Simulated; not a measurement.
**Molecular dynamics of CH₇NOSi₂ (part 1 of 2)**

The run: molecular dynamics of CH₇NOSi₂, SMILES C=N[SiH](O)[SiH3]. Method and program: RKS BLYP/def2-SVP.

The geometry comes from this level: PBE0-D4/def2-TZVP.

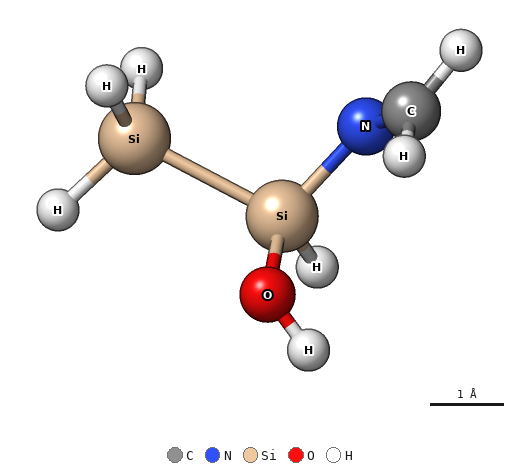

Figure 1. The structure as given in the input (ball-and-stick view, seen at a tilt).

Summary

| quantity | value |
| --- | --- |
| outcome | finished |
| mean temperature over the second half | 624 K |
| trajectory | 30 steps, 15 fs |
| ensemble | nvt_langevin |
| temperature in the input | 1000 K |
| time step | 0.5 fs |
| potential energy (last step) | −20432.8721 eV |
| SCF solution under orbital rotations (last step) | stable |
| largest force (length of the vector) (last step) | 2.590 eV/Å |
| dipole moment (last step) | 0.83 D |
| hardware | 4 threads of Intel Xeon @ 2.80GHz, 23 GiB of memory available, shared host |
| wall time | 30 s (CPU time 1.8 min) |
| peak memory | 0.48 GiB |

Remarks

So short a trajectory is not equilibrated. The logged temperature at the start can lie below the typed one, since it is counted over all degrees of freedom. The temperature stays far from the 1000 K of the thermostat over the second half: the run isn't equilibrated.

The input
```yaml
crystal:
  periodic: [false, false, false]
  atoms:
    - {symbol: C, position_ang: [-1.651395, 0.489272, 1.547473]}
    - {symbol: N, position_ang: [-0.432140, 0.228207, 1.383674]}
    - {symbol: Si, position_ang: [0.277305, -0.700824, 0.104361]}
    - {symbol: O, position_ang: [-0.800988, -1.407361, -0.933377]}
    - {symbol: Si, position_ang: [1.578158, 0.786953, -1.147114]}
    - {symbol: H, position_ang: [-2.452669, 0.121168, 0.889519]}
    - {symbol: H, position_ang: [-1.975439, 1.119086, 2.384345]}
    - {symbol: H, position_ang: [1.081016, -1.754277, 0.782842]}
    - {symbol: H, position_ang: [-1.128406, -2.280037, -0.711135]}
    - {symbol: H, position_ang: [2.598678, 1.434721, -0.281033]}
    - {symbol: H, position_ang: [0.709220, 1.840859, -1.737453]}
    - {symbol: H, position_ang: [2.273663, 0.067236, -2.248104]}
basis:
  gaussian: {orbitals: def2-SVP}
hamiltonian: {xc: {name: BLYP}}
md: {timestep: 0.5 fs, n_steps: 30, ensemble: nvt_langevin, temperature: 1000, initial_velocities: maxwell_boltzmann, friction: 0.01, seed: 971}
```

Launch command:
```bash
dft run in.yaml --threads 4 --pin off --events-out ev --progress --plain --max-ram 10444MiB
```

Log
```
Functional definition: BLYP
  name "BLYP"
  cite "Becke, Phys. Rev. A 38, 3098 (1988) doi:10.1103/PhysRevA.38.3098"
  cite "Lee, Yang & Parr, Phys. Rev. B 37, 785 (1988) doi:10.1103/PhysRevB.37.785"
  parameter beta = 0.0042
  parameter a = 0.04918
  parameter b = 0.132
  parameter c = 0.2533
  parameter d = 0.349
  exchange = b88_x(beta = beta)
  correlation = lyp_c(a = a, b = b, c = c, d = d)
1271 factors; their error is unknown
mean field evaluation 1: about -20421.9546 eV, gradient 7.5e1 eV
mean field evaluation 2: about -20373.1494 eV, gradient 1.6e2 eV
mean field evaluation 4: about -20432.4219 eV, gradient 2.3e1 eV
mean field evaluation 8: about -20433.5742 eV, gradient 9.0e-2 eV
mean field evaluation 16: about -20433.4801 eV, gradient 1.2e-4 eV
mean field -20433.48011370 eV, -750.9165438684 hartree, gradient 2.5e-5 eV, S^2 0.000000; 0 other end points of the search recorded, 0 dependent functions left out
the calculation of the forces begins
reference -20433.48049963 eV, -750.9165580508 hartree; 28, 28 occupied and 85, 85 virtual orbitals, 1271 factors
md step     0: t =     0.00 fs  T =   916.7 K  F+E_penalty+E_count = -20433.48011370 eV  E_kin = 1.421860 eV  (29 SCF iters)
these checks for a lower state are left out or cut short: starts, cluster_reference, orbital_swaps, neighbouring_geometries, increment
1271 factors; their error is unknown
mean field -20433.46481597 eV, -750.9159816871 hartree, gradient 1.7e-5 eV, S^2 0.000000; 0 other end points of the search recorded, 0 dependent functions left out
the calculation of the forces begins
reference -20433.46520497 eV, -750.9159959824 hartree; 28, 28 occupied and 85, 85 virtual orbitals, 1271 factors
md step     1: t =     0.50 fs  T =   894.6 K  F+E_penalty+E_count = -20433.46481597 eV  E_kin = 1.387693 eV  (31 SCF iters)
[... from here on the SCF iterations and repeated set-up lines of each step are left out, up to the last step ...]
md step     2: t =     1.00 fs  T =   861.3 K  F+E_penalty+E_count = -20433.37150707 eV  E_kin = 1.336020 eV  (31 SCF iters)
md step     3: t =     1.50 fs  T =   786.4 K  F+E_penalty+E_count = -20433.23720497 eV  E_kin = 1.219796 eV  (32 SCF iters)
md step     4: t =     2.00 fs  T =   715.0 K  F+E_penalty+E_count = -20433.09650345 eV  E_kin = 1.108979 eV  (32 SCF iters)
md step     5: t =     2.50 fs  T =   664.1 K  F+E_penalty+E_count = -20432.97499639 eV  E_kin = 1.030039 eV  (32 SCF iters)
md step     6: t =     3.00 fs  T =   661.5 K  F+E_penalty+E_count = -20432.88723124 eV  E_kin = 1.026120 eV  (31 SCF iters)
md step     7: t =     3.50 fs  T =   640.3 K  F+E_penalty+E_count = -20432.83604323 eV  E_kin = 0.993248 eV  (32 SCF iters)
md step     8: t =     4.00 fs  T =   662.8 K  F+E_penalty+E_count = -20432.82474782 eV  E_kin = 1.028064 eV  (32 SCF iters)
md step     9: t =     4.50 fs  T =   654.0 K  F+E_penalty+E_count = -20432.83755594 eV  E_kin = 1.014356 eV  (32 SCF iters)
md step    10: t =     5.00 fs  T =   662.4 K  F+E_penalty+E_count = -20432.84906120 eV  E_kin = 1.027417 eV  (31 SCF iters)
md step    11: t =     5.50 fs  T =   613.5 K  F+E_penalty+E_count = -20432.84270541 eV  E_kin = 0.951584 eV  (31 SCF iters)
md step    12: t =     6.00 fs  T =   583.8 K  F+E_penalty+E_count = -20432.81443271 eV  E_kin = 0.905597 eV  (31 SCF iters)
md step    13: t =     6.50 fs  T =   583.6 K  F+E_penalty+E_count = -20432.77608761 eV  E_kin = 0.905262 eV  (32 SCF iters)
md step    14: t =     7.00 fs  T =   545.1 K  F+E_penalty+E_count = -20432.75198234 eV  E_kin = 0.845545 eV  (32 SCF iters)
md step    15: t =     7.50 fs  T =   551.9 K  F+E_penalty+E_count = -20432.78138465 eV  E_kin = 0.856042 eV  (31 SCF iters)
md step    16: t =     8.00 fs  T =   624.7 K  F+E_penalty+E_count = -20432.87356544 eV  E_kin = 0.968934 eV  (32 SCF iters)
md step    17: t =     8.50 fs  T =   739.7 K  F+E_penalty+E_count = -20432.99229279 eV  E_kin = 1.147426 eV  (32 SCF iters)
md step    18: t =     9.00 fs  T =   790.6 K  F+E_penalty+E_count = -20433.08249853 eV  E_kin = 1.226332 eV  (31 SCF iters)
md step    19: t =     9.50 fs  T =   788.5 K  F+E_penalty+E_count = -20433.10879005 eV  E_kin = 1.223020 eV  (32 SCF iters)
md step    20: t =    10.00 fs  T =   772.2 K  F+E_penalty+E_count = -20433.06702078 eV  E_kin = 1.197757 eV  (32 SCF iters)
md step    21: t =    10.50 fs  T =   700.8 K  F+E_penalty+E_count = -20432.97258541 eV  E_kin = 1.087042 eV  (32 SCF iters)
md step    22: t =    11.00 fs  T =   614.5 K  F+E_penalty+E_count = -20432.85578021 eV  E_kin = 0.953200 eV  (32 SCF iters)
md step    23: t =    11.50 fs  T =   552.5 K  F+E_penalty+E_count = -20432.73893476 eV  E_kin = 0.856953 eV  (33 SCF iters)
md step    24: t =    12.00 fs  T =   506.7 K  F+E_penalty+E_count = -20432.63987075 eV  E_kin = 0.785980 eV  (33 SCF iters)
md step    25: t =    12.50 fs  T =   472.2 K  F+E_penalty+E_count = -20432.57715492 eV  E_kin = 0.732448 eV  (32 SCF iters)
md step    26: t =    13.00 fs  T =   488.8 K  F+E_penalty+E_count = -20432.56802503 eV  E_kin = 0.758187 eV  (33 SCF iters)
md step    27: t =    13.50 fs  T =   524.1 K  F+E_penalty+E_count = -20432.62222034 eV  E_kin = 0.812881 eV  (32 SCF iters)
md step    28: t =    14.00 fs  T =   581.2 K  F+E_penalty+E_count = -20432.71733695 eV  E_kin = 0.901502 eV  (31 SCF iters)
md step    29: t =    14.50 fs  T =   642.9 K  F+E_penalty+E_count = -20432.81277569 eV  E_kin = 0.997140 eV  (32 SCF iters)
these checks for a lower state are left out or cut short: starts, cluster_reference, orbital_swaps, neighbouring_geometries, increment
1271 factors; their error is unknown
mean field -20432.87170811 eV, -750.8941853752 hartree, gradient 1.9e-5 eV, S^2 0.000000; 0 other end points of the search recorded, 0 dependent functions left out
the calculation of the forces begins
reference -20432.87208527 eV, -750.8941992354 hartree; 28, 28 occupied and 85, 85 virtual orbitals, 1271 factors
1271 factors; their error is unknown
mean field evaluation 256: about -20431.6174 eV, gradient 2.5e1 eV
mean field -20432.87170811 eV, -750.8941853752 hartree, gradient 2.1e-5 eV, S^2 0.000000; 1 other end points of the search recorded, 0 dependent functions left out
the calculation of the forces begins
reference -20432.87208527 eV, -750.8941992354 hartree; 28, 28 occupied and 85, 85 virtual orbitals, 1271 factors
md step    30: t =    15.00 fs  T =   638.9 K  F+E_penalty+E_count = -20432.87170811 eV  E_kin = 0.990983 eV  (33 SCF iters)
```

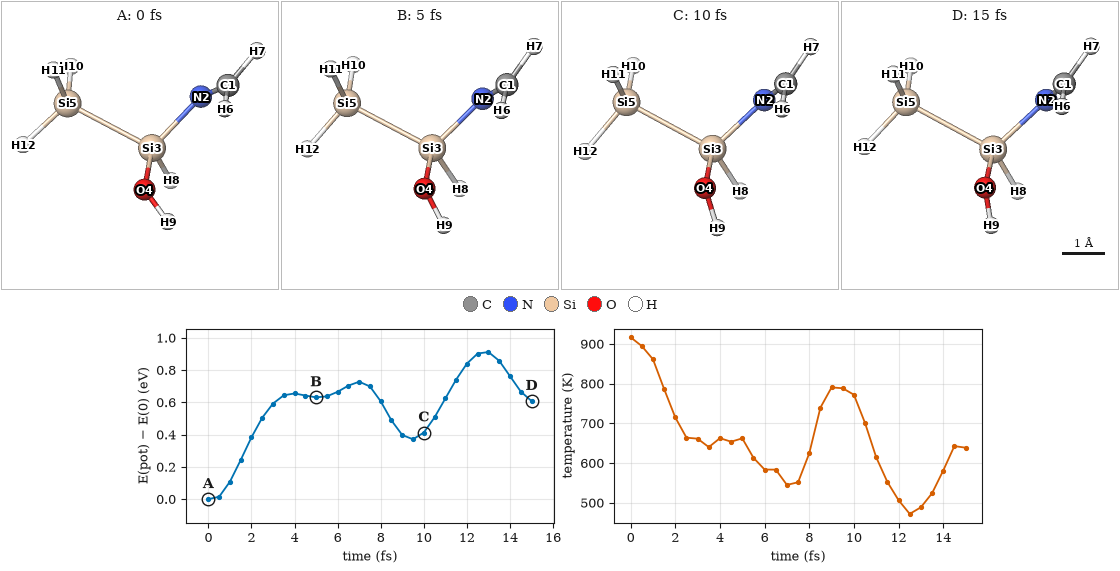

Figure 2. Frames of the molecular dynamics (ball-and-stick, seen at a tilt) above the curves, on which the letters mark them. The trajectory kept here has 31 frames over 15 fs. The temperature starts at 917 K, ranges from 472 to 917 K and averages 624 K over the second half. The potential energy ends 0.608 eV above its first value. After an unweighted best fit of the last frame on the first, the root-mean-square displacement is 0.20 Å, and H9 has moved furthest (0.45 Å).

```
Total energy: -20432.87208527 eV, -750.8941992354 hartree
Atom 0 at    -1.729484     0.494488     1.400352 Å, force     0.044941    -0.535288     0.751601 eV/Å
Atom 1 at    -0.522493     0.043929     1.473855 Å, force    -0.482757     0.925389    -0.731567 eV/Å
Atom 2 at     0.329039    -0.776180     0.149583 Å, force    -1.990343     1.317747    -1.004472 eV/Å
Atom 3 at    -0.808527    -1.346548    -1.000143 Å, force    -0.038862     1.635399    -0.223313 eV/Å
Atom 4 at     1.600352     0.848911    -1.094294 Å, force     0.250935    -1.917221     0.976691 eV/Å
Atom 5 at    -2.566278     0.171919     0.693707 Å, force     0.812405     0.209878    -0.057536 eV/Å
Atom 6 at    -2.091218     1.189794     2.201018 Å, force    -0.024508    -0.084569    -0.044037 eV/Å
Atom 7 at     0.669725    -2.030053     0.672500 Å, force     1.539659    -1.613857     1.047933 eV/Å
Atom 8 at    -0.727359    -2.285221    -1.086308 Å, force    -0.084321    -1.496796    -0.221558 eV/Å
Atom 9 at     2.542564     1.446316    -0.157858 Å, force     0.677573     0.509818     0.240352 eV/Å
Atom 10 at     0.734492     1.789890    -1.702986 Å, force    -1.108931     1.170029    -0.519372 eV/Å
Atom 11 at     2.229605     0.085110    -2.194613 Å, force     0.404210    -0.120530    -0.214722 eV/Å
Dipole moment:     0.035469    -0.128792    -0.108278 e Å
```

Trajectory as extended XYZ (Å, eV, eV/Å), 18 of the 31 frames kept, from step=0 to step=30
```
12
Properties=species:S:1:pos:R:3:forces:R:3 step=0 time_fs=0.0 energy=-20433.48011 temperature=916.7
C    -1.6514    0.4893    1.5475   -0.6790   0.2210   0.2008
N    -0.4321    0.2282    1.3837    1.0185   0.0866   0.3054
Si    0.2773   -0.7008    0.1044    0.8881   0.0288   0.1688
O    -0.8010   -1.4074   -0.9334   -0.4997   0.2054  -0.9512
Si    1.5782    0.7870   -1.1471    0.0064  -0.0209   0.0291
H    -2.4527    0.1212    0.8895   -0.5174  -0.1880  -0.3394
H    -1.9754    1.1191    2.3843   -0.2758   0.3654   0.4699
H     1.0810   -1.7543    0.7828    0.1990  -0.1686   0.1288
H    -1.1284   -2.2800   -0.7111   -0.3125  -0.7316   0.1601
H     2.5987    1.4347   -0.2810    0.1855   0.1274   0.1342
H     0.7092    1.8409   -1.7375   -0.1398   0.1886  -0.1094
H     2.2737    0.0672   -2.2481    0.1266  -0.1142  -0.1971
12
Properties=species:S:1:pos:R:3:forces:R:3 step=2 time_fs=1.0 energy=-20433.37151 temperature=861.3
C    -1.6562    0.4928    1.5384   -0.5409   0.1444   0.1783
N    -0.4391    0.2140    1.3872    1.0952   0.2100   0.3584
Si    0.2794   -0.7013    0.1061    1.1393  -0.4645   0.5820
O    -0.7974   -1.3974   -0.9373   -1.5000  -2.5006  -0.4835
Si    1.5827    0.7895   -1.1442   -0.7415   0.9341   0.1570
H    -2.4393    0.1125    0.8711   -0.6680  -0.1361  -0.3505
H    -1.9771    1.1358    2.3662   -0.3245   0.3456   0.4518
H     1.0653   -1.8039    0.8135   -0.0434   0.3040  -0.1820
H    -1.1132   -2.3489   -0.7168    0.6311   1.9699  -0.4395
H     2.6018    1.4391   -0.2504    0.0079   0.0401  -0.1135
H     0.6580    1.8751   -1.7792    0.5381  -0.5529   0.3750
H     2.2357    0.0537   -2.2260    0.4068  -0.2940  -0.5334
12
Properties=species:S:1:pos:R:3:forces:R:3 step=4 time_fs=2.0 energy=-20433.09650 temperature=715.0
C    -1.6614    0.4962    1.5295   -0.4276  -0.0050  -0.0035
N    -0.4442    0.1987    1.3909    0.9277   0.3854   0.4705
Si    0.2816   -0.7024    0.1085    1.3113  -0.9494   0.8901
O    -0.7954   -1.3890   -0.9412   -1.8059  -3.7454  -0.3542
Si    1.5859    0.7922   -1.1407   -1.2080   1.5501   0.3199
H    -2.4311    0.1049    0.8425   -0.5976   0.0231  -0.1566
H    -1.9794    1.1558    2.3493   -0.3441   0.2484   0.3511
H     1.0493   -1.8568    0.8447   -0.2316   0.7341  -0.4661
H    -1.0900   -2.3992   -0.7291    0.9251   3.2311  -0.6397
H     2.6043    1.4463   -0.2234   -0.1393  -0.0456  -0.3342
H     0.6110    1.9042   -1.8134    0.9822  -1.0046   0.6971
H     2.2013    0.0391   -2.2102    0.6078  -0.4224  -0.7746
12
Properties=species:S:1:pos:R:3:forces:R:3 step=5 time_fs=2.5 energy=-20432.97500 temperature=664.1
C    -1.6645    0.4978    1.5248   -0.3431  -0.0353  -0.0429
N    -0.4464    0.1911    1.3932    0.7710   0.4878   0.5345
Si    0.2827   -0.7031    0.1100    1.3478  -1.1679   0.9910
O    -0.7951   -1.3856   -0.9432   -1.7938  -3.9760  -0.3412
Si    1.5874    0.7936   -1.1388   -1.3259   1.7321   0.3718
H    -2.4278    0.1021    0.8270   -0.5521   0.1028  -0.0527
H    -1.9828    1.1680    2.3420   -0.3200   0.1386   0.2333
H     1.0397   -1.8836    0.8597   -0.2961   0.9185  -0.5869
H    -1.0750   -2.4127   -0.7374    0.9292   3.4787  -0.6572
H     2.6064    1.4495   -0.2106   -0.2072  -0.0886  -0.4376
H     0.5924    1.9163   -1.8277    1.1307  -1.1490   0.8100
H     2.1871    0.0310   -2.2061    0.6596  -0.4418  -0.8222
```
